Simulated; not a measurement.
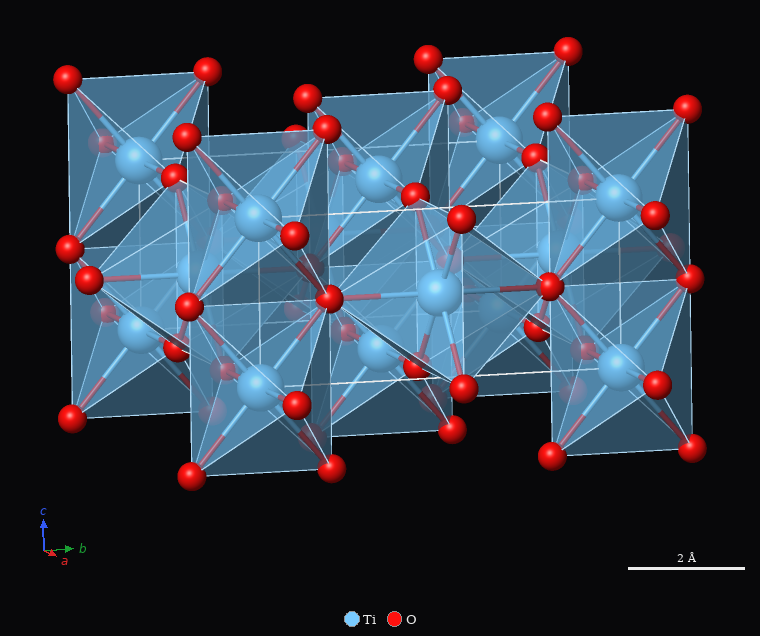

*The structure (polyhedral view of the cell 2 times as large as that of the calculation, set on its symmetry axes, seen slightly off an axis; polyhedra are completed across the faces of the cell).*

# Field-gradient calculation of TiO₂

TiO₂ (6 atoms in the cell), computed with DFT, PBE, PAW with the program's default frozen-core files, scalar-relativistic, no spin polarisation.

The structure derives from an entry of the Crystallography Open Database. It belongs to a series of runs on one base structure; here: equal xy, yz and zx shear strains of -3 %, PAW files. Figures and captions count atoms from 1; the log counts them from 0 in places.

**Input**
```yaml
crystal:
  lattice:
    - [4.594, -0.06891, -0.06891]
    - [-0.06891, 4.594, -0.06891]
    - [-0.044385, -0.044385, 2.959]
  atoms:
    - { symbol: Ti, position: [0.0, 0.0, 0.0] }
    - { symbol: Ti, position: [0.5, 0.5, 0.5] }
    - { symbol: O, position: [0.306, 0.306, 0.0] }
    - { symbol: O, position: [0.194, 0.806, 0.5] }
    - { symbol: O, position: [0.694, 0.694, 0.0] }
    - { symbol: O, position: [0.806, 0.194, 0.5] }
kpoints:
  mp_grid: { grid: [7, 7, 10] }
scf:
  occupations: { method: fermi_dirac, width: 0.05 }
hamiltonian:
  xc: pbe
  pseudopotentials: { kind: paw }
output:
  forces: true
  stress: true
  eigenvalues: true
  efg: { contact_densities: true }
  write_density: true
  write_potential: true
  elf: true
  volumetric_format: npy
```

Run as:
```bash
dft run input.yaml --threads 2 --pin off --max-ram 6144MiB --backend cpu --events-out ev --progress --plain --runs-dir out
```

**Log**
```
Engine: dft, aarch64-unknown-linux-gnu
Pseudopotentials: kind: paw
Pseudopotential: Ti, paw, valence charge 12, recommended cutoff 420 eV (normal), Ti.paw
Pseudopotential: O, paw, valence charge 6, recommended cutoff 420 eV (normal), O.paw
Functional definition: PBE
  parameter kappa = 0.804
  parameter beta = 0.06672455060314922
  exchange = pbe_x(kappa = kappa, mu = beta*pi^2/3)
  correlation = pbe_c(beta = beta)
Crystal: 6 atoms, lattice volume = 62.407 Å³
Basis set: ecut = 420 eV, 1203 PW (Γ), exchange–correlation on 64×64×40 points (8 copies of the dense FFT grid, shifted against one another)
Bands: 30, of which v1, the nominal top of the filled ones, is band 24 counted from 1 (23 counted from 0)
Symmetry: 4 space group operations
Space group: C2/m (ITA 12), of the structure as read, at distance tolerance 4.0e-5 Å
k-points: 144 of 490
Non-local potential: Ti, projectors of the file, l = 0: 3, l = 1: 2, l = 2: 3, l = 3: 1
Non-local potential: O, projectors of the file, l = 0: 2, l = 1: 2, l = 2: 1
PAW form: soft (Blöchl's): semilocal exchange-correlation on the pseudo side does not see the compensation charge
PAW one-centre angular grid: Ti, 590 points (default); XC on 64 Gauss nodes
PAW one-centre angular grid: O, 110 points (default); XC on 64 Gauss nodes
Initial density: superposition of atomic densities (neutral atoms: chi_scale 0, normalization atom), corrected by the library's trained network
Initial wavefunctions: pseudopotential atomic-orbital guess
Functional: x = pbe(κ = 0.804, μ = 0.2195149727645171), c = pbe(β = 0.06672455060314922)
SCF iter   1: F=—  HF=-7277.180225 eV  |F-HF|=—  |Δ(HF+E_count)|=         —  Δρ=2.30e-3  dr2=1.83e-3  ethr=1.77e-3  ⟨swp⟩=5.0  Hψ=17274  notcnv=0
preconditioner: auto → Resta (q_TF=auto, 2.612 Å⁻¹)  ε∞=8.9  [insulator: Δε(μ)=1.921 eV  Ē_g=9.441 eV  σ=0.050 eV  W_gap=1.00  n_scr=18 (ndim 8)  ℏωp=26.6 eV  f_vac=0.018  D(μ)=0.00/eV (n_scr^D=0)  ε∞_Penn≈8.9]
SCF iter   2: F=—  HF=-7277.180943 eV  |F-HF|=—  |Δ(HF+E_count)|=   7.18e-4  Δρ=1.33e-3  dr2=5.40e-4  ethr=3.80e-6  ⟨swp⟩=2.6  Hψ=8412  notcnv=0
SCF iter   3: F=—  HF=-7277.181234 eV  |F-HF|=—  |Δ(HF+E_count)|=   2.91e-4  Δρ=6.80e-4  dr2=1.86e-4  ethr=1.12e-6  ⟨swp⟩=2.0  Hψ=6003  notcnv=0
SCF iter   4: F=—  HF=-7277.181354 eV  |F-HF|=—  |Δ(HF+E_count)|=   1.20e-4  Δρ=1.32e-4  dr2=9.76e-6  ethr=3.88e-7  ⟨swp⟩=2.1  Hψ=6213  notcnv=0
SCF iter   5: F=—  HF=-7277.181294 eV  |F-HF|=—  |Δ(HF+E_count)|=   5.98e-5  Δρ=7.72e-5  dr2=4.23e-6  ethr=2.03e-8  ⟨swp⟩=2.0  Hψ=6353  notcnv=0
SCF iter   6: F=—  HF=-7277.181295 eV  |F-HF|=—  |Δ(HF+E_count)|=   6.49e-7  Δρ=3.07e-5  dr2=5.06e-7  ethr=8.82e-9  ⟨swp⟩=2.0  Hψ=5939  notcnv=0
SCF iter   7: F=-7277.181295 eV  HF=-7277.181295 eV  |F-HF|=5.21e-8  |Δ(HF+E_count)|=   7.37e-8  Δρ=1.21e-5  dr2=7.86e-8  ethr=2.08e-10  ⟨swp⟩=10.9  Hψ=27725  notcnv=0
SCF 1 converged in 7 iterations: F = -7277.181295 eV  dr2 = 7.86e-8
  greatest PAW one-centre occupation: 0.999 electrons in one spin orbital (limit 2), on the Ti atom at site 0 (counted from 0), in its partial waves of l = 0
```

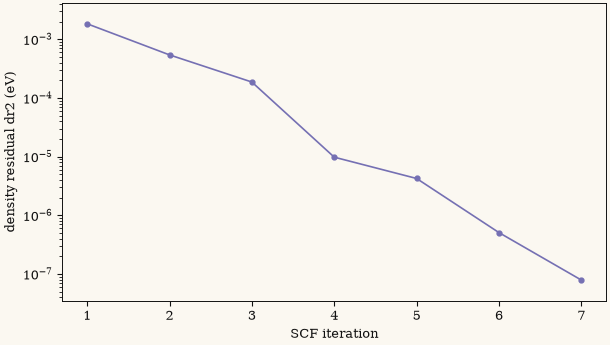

*Convergence of the self-consistent field: density residual dr2 against the SCF iteration.*

The residual falls at every step.

```
SCF converged after 7 iterations
Free energy (F): -7277.181295 eV
Harris-Foulkes:  -7277.181295 eV  (|F-HF|=5.21e-8)
Internal energy: -7277.181295 eV  (E = F + TS)
E sigma→0 (E₀):  -7277.181295 eV
Fermi energy:    10.057253 eV
--- Per-component energies (eV) ---
  E_band       = -390.487771
  E_kinetic    = 1247.902460
  E_local      = -3091.832761  (includes V_loc(G=0)·N_el)
  E_nonlocal   = 196.531589
  E_hartree    = 1178.549183
  E_xc         = -492.996017
  E_vxc        = -624.400385  (∫ρ·V_xc dr)
  E_paw        = -2722.079849  (= ΣΔE_a)
  E_vpaw       = -475.791524  (= ΣTr[D̂ρ^β])
  E_aug_tail   = 0.010225  (compensation charges beyond the density's cutoff)
  E_ewald      = -3593.266124
  E_smearing   = -0.000000  (= −TS)
  E_closure    = 0.000000  (closes the sum)
  Σ components = -7277.181295   (vs F -7277.181295, Δ=0.00e0)
--- Forces (eV/Å), atoms counted from 1 ---
  atom   1  Ti     0.00000000     0.00000000     0.00000000
  atom   2  Ti     0.00000000    -0.00000000     0.00000000
  atom   3  O     -0.17664140    -0.17664140    -0.39106003
  atom   4  O      0.17939652    -0.17939652    -0.00000000
  atom   5  O      0.17664140     0.17664140     0.39106003
  atom   6  O     -0.17939652     0.17939652     0.00000000
  max |Σ_I F_I| component: 2.78e-17 eV/Å
--- Stress (GPa, compression-positive) ---
        6.325476       7.009111       4.632856
        7.009111       6.325476       4.632856
        4.632858       4.632858       5.637892
  P = ⅓ Tr σ = 6.0963 GPa (60.963 kbar)
--- PAW observables at the nuclei: V_zz in 10²¹ V/m², potentials from the cell's mean, atoms counted from 1 ---
  atom   1  Ti V_zz =    -1.841369   η = 0.1972   by run symmetry: allowed
            electrostatic potential = -2527.193744 V   contact ρ = 56792.128739 e/Å³
  atom   2  Ti V_zz =    -6.271601   η = 0.1605   by run symmetry: allowed
            electrostatic potential = -2527.084565 V   contact ρ = 56791.936174 e/Å³
  atom   3  O  V_zz =    +2.297174   η = 0.6008   by run symmetry: allowed
            electrostatic potential = -624.736791 V   contact ρ = 2157.464011 e/Å³
  atom   4  O  V_zz =    +2.771956   η = 0.8758   by run symmetry: allowed
            electrostatic potential = -624.841126 V   contact ρ = 2157.467983 e/Å³
  atom   5  O  V_zz =    +2.297174   η = 0.6008   by run symmetry: allowed
            electrostatic potential = -624.736791 V   contact ρ = 2157.464011 e/Å³
  atom   6  O  V_zz =    +2.771956   η = 0.8758   by run symmetry: allowed
            electrostatic potential = -624.841126 V   contact ρ = 2157.467983 e/Å³
--- Band table (eV; the first three rows and the last of 144) ---
  k-point 0: bands = ["-47.7472", "-47.6398", "-24.0952", "-23.9809", "-23.8666", "-23.8508", "-23.8457", "-23.7369", "-9.1037", "-7.8856", "-7.2254", "-7.0489", "3.2847", "3.8671", "4.2312", "5.0390", "5.5129", "6.4821", "6.7026", "7.1612", "8.4202", "8.6628", "8.7994", "9.1176", "11.0568", "11.3790", "11.5742", "11.6581", "11.7112", "13.5125"]
  k-point 1: bands = ["-47.7431", "-47.6361", "-24.0832", "-23.9720", "-23.9121", "-23.8503", "-23.8415", "-23.7809", "-8.9966", "-7.8250", "-7.2802", "-7.0968", "3.4273", "3.9829", "4.3466", "4.9623", "5.3599", "6.7121", "6.8436", "6.9054", "8.0101", "8.4651", "8.5798", "9.0806", "11.3108", "11.4808", "11.5178", "11.7784", "11.8294", "13.6586"]
  k-point 2: bands = ["-47.7326", "-47.6262", "-24.0611", "-24.0202", "-23.9493", "-23.8956", "-23.8478", "-23.8299", "-8.7047", "-7.6804", "-7.4175", "-7.2219", "3.8138", "4.2915", "4.6868", "4.8779", "5.1812", "6.1738", "7.0843", "7.1359", "7.2880", "7.9819", "8.0444", "8.8860", "11.3997", "11.6580", "11.7844", "12.1041", "12.1333", "13.4225"]
  k-point 143: bands = ["-47.7046", "-47.6003", "-24.3382", "-24.1835", "-23.9391", "-23.8937", "-23.8635", "-23.7960", "-7.8990", "-7.6968", "-7.6223", "-7.2692", "4.2996", "4.4478", "4.5609", "4.7121", "5.6308", "5.6866", "6.3998", "6.5132", "7.6286", "8.0095", "8.3755", "8.4946", "11.4601", "11.8752", "12.2711", "12.4025", "12.4634", "12.5951"]
```

**File rho_z.tsv**
```
# z_ang	rho[e/angstrom^3]
# format = dft-planar-average/11
# lattice	4.594000000	-0.068910000	-0.068910000
# lattice	-0.068910000	4.594000000	-0.068910000
# lattice	-0.044385000	-0.044385000	2.959000000
# sites	6
# site	22	0.000000000	0.000000000	0.000000000
# site	22	2.240352500	2.240352500	1.410590000
# site	8	1.384677540	1.384677540	-0.042172920
# site	8	0.813502040	3.667202960	1.410590000
# site	8	3.140412460	3.140412460	-0.095647080
# site	8	3.667202960	0.813502040	1.410590000
0.000000	1.173414e0
0.147983	1.097655e0
0.295967	8.933543e-1
0.443950	6.393679e-1
0.591933	4.435258e-1
0.739916	3.730327e-1
0.887900	4.432069e-1
1.035883	6.388706e-1
1.183866	8.927359e-1
1.331850	1.096818e0
1.479833	1.172430e0
1.627816	1.096818e0
1.775799	8.927359e-1
1.923783	6.388706e-1
2.071766	4.432069e-1
2.219749	3.730327e-1
2.367733	4.435258e-1
2.515716	6.393679e-1
2.663699	8.933543e-1
2.811682	1.097655e0
```

**File v_z.tsv**
```
# z_ang	v_es[eV]	v_tot[eV]
# format = dft-planar-average/11
# xc	pbe
# density_cutoff_ev	1680
# datasets	Ti=:simpson_from_first_knot:soft	O=:simpson_from_first_knot:soft
# lattice	4.594000000	-0.068910000	-0.068910000
# lattice	-0.068910000	4.594000000	-0.068910000
# lattice	-0.044385000	-0.044385000	2.959000000
# sites	6
# site	22	0.000000000	0.000000000	0.000000000
# site	22	2.240352500	2.240352500	1.410590000
# site	8	1.384677540	1.384677540	-0.042172920
# site	8	0.813502040	3.667202960	1.410590000
# site	8	3.140412460	3.140412460	-0.095647080
# site	8	3.667202960	0.813502040	1.410590000
0.000000	2.149647e0	-9.667961e0
0.147983	2.637759e0	-9.025811e0
0.295967	3.957842e0	-7.400732e0
0.443950	5.727333e0	-5.201762e0
0.591933	7.518909e0	-2.928259e0
0.739916	8.399148e0	-1.848211e0
0.887900	7.508085e0	-2.954867e0
1.035883	5.706896e0	-5.255430e0
1.183866	3.929738e0	-7.486861e0
1.331850	2.604473e0	-9.134446e0
1.479833	2.114468e0	-9.779874e0
1.627816	2.604473e0	-9.134446e0
1.775799	3.929738e0	-7.486861e0
1.923783	5.706896e0	-5.255430e0
2.071766	7.508085e0	-2.954867e0
2.219749	8.399148e0	-1.848211e0
2.367733	7.518909e0	-2.928259e0
2.515716	5.727333e0	-5.201762e0
2.663699	3.957842e0	-7.400732e0
2.811682	2.637759e0	-9.025811e0
```

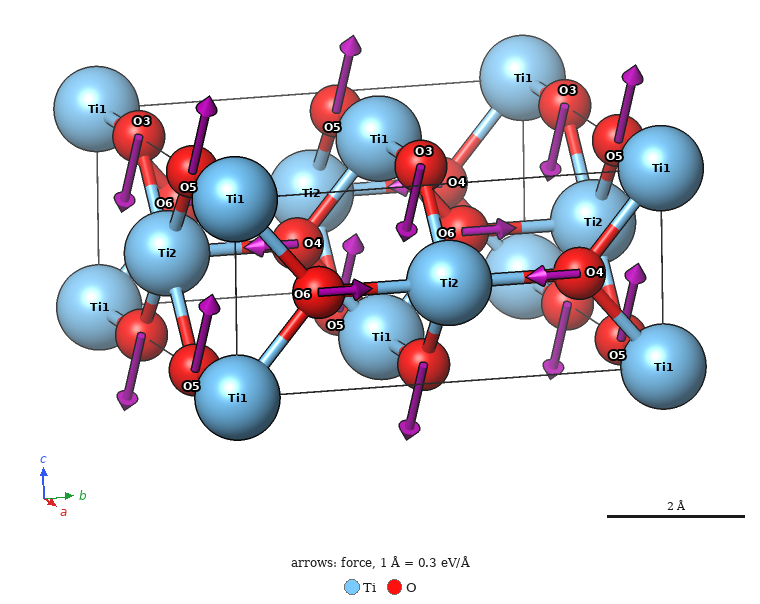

*Forces on the atoms as pink arrows (ball-and-stick view of the cell 2 times as large as that of the calculation, set on its symmetry axes, seen slightly off an axis; atoms are numbered from 1 in the order of the input).*

The largest act on O3, O5 (0.46 eV/Å); O4, O6 (0.25 eV/Å). The geometry is not a stationary point of this energy.

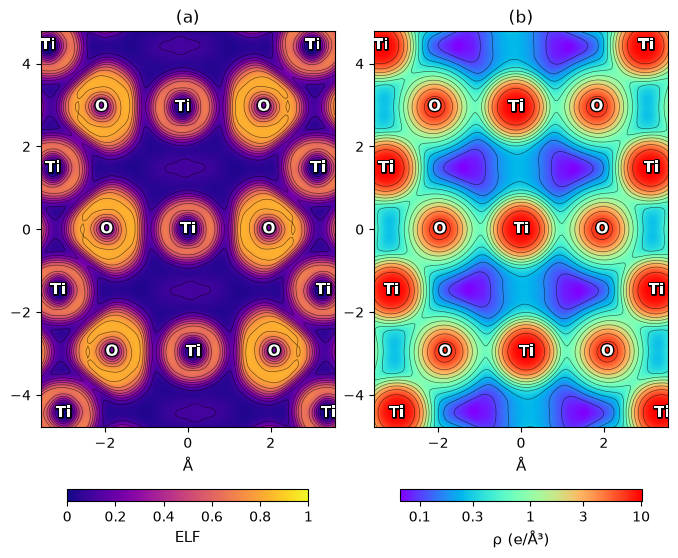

*(a) electron localisation function; (b) valence pseudo-density on the (010) plane of the conventional cell.*

Ti–O (1.89 Å): ρ at the midpoint is about 0.84 e/Å³; the ELF is about 0.25 at the midpoint. Ti–O (1.96 Å): ρ at the midpoint is about 0.69 e/Å³; the ELF is about 0.20 at the midpoint. Away from the nuclei the density in this plane falls to 0.07 e/Å³ at its lowest. The strong features right at Ti lie inside the PAW spheres (semicore, d or f shells) and say nothing about bonding. The fields are those of the smooth PAW valence density.

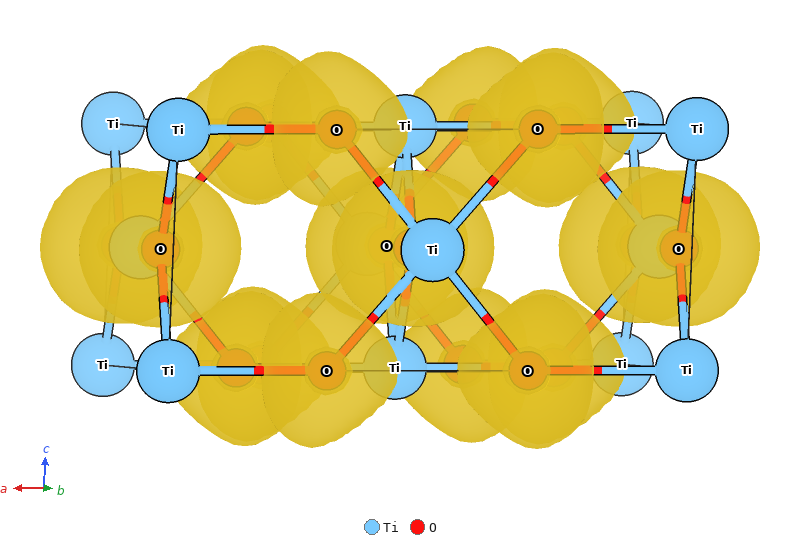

*Isosurface of the electron localisation function at 0.6 (yellow), seen at an oblique angle. Only the valence region is drawn (cores and ρ < 0.01 e/Å³ removed). Sticks mark near contacts. The outline is the cell set on symmetry axes.*

Along the contacts the grid gives the following. Ti–O (1.89 Å): the ELF is about 0.25 at the midpoint. Ti–O (1.96 Å): the ELF is about 0.20 at the midpoint.

**Results in brief**

```tsv
quantity	value
outcome	converged
space group (tolerance 0.01 Å)	C2/m (12)
electrons treated	48
free energy	−7277.1813 eV
Fermi energy	10.057 eV
gap on the k-point mesh	1.94 eV
pressure	6.10 GPa
field gradient V_zz (10²¹ V/m²)	Ti −1.84, Ti −6.27, O 2.30, O 2.77, O 2.30, O 2.77
largest force (length of the vector)	0.464 eV/Å
hardware	2 threads of Arm Neoverse V1, 24 GiB of memory available, shared host
wall time	11 s (CPU time 21 s)
peak memory	0.5 GiB
```

**Notes**

The cell is under a pressure of 6.1 GPa at this level, so it is not at its equilibrium volume.
